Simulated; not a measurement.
# Relaxation around Sb on the Zn site in ZnO

Sb on the Zn site in ZnO, a crystal with space group P6₃mc: charge state −1, in a supercell of 72 atoms. The atoms were relaxed with r²SCAN.

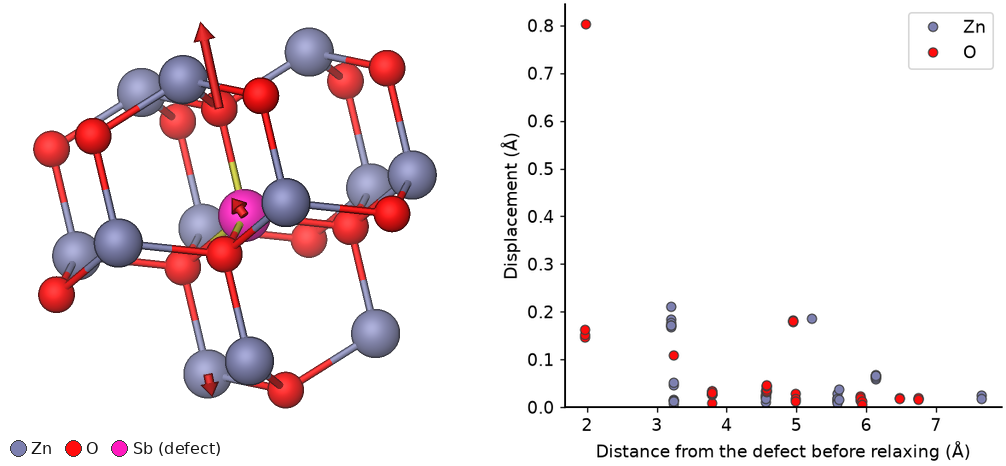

Left: the surroundings of the defect before relaxing, with arrows 2 times as long as the displacements. Right: how far each other atom moves.

The nearest neighbours of the Sb atom are four O. Their distance from it grows from 1.97 to 2.19 Å on average. They don't all do so alike: afterwards they lie between 2.04 and 2.60 Å away. Sb itself leaves the site's centre by 0.21 Å. The largest displacement of another atom is 0.80 Å; beyond 4.9 Å, half the shortest distance between a defect and its periodic image, no atom moves by more than 0.19 Å.

Cost of the run (relaxation of atoms, r2SCAN, Zn35SbO36, 72 atoms, charge -1, k-mesh 1×1×1, cutoff 500 eV): 6.5 min of wall time on 4 threads of Arm Neoverse V2, shared host.
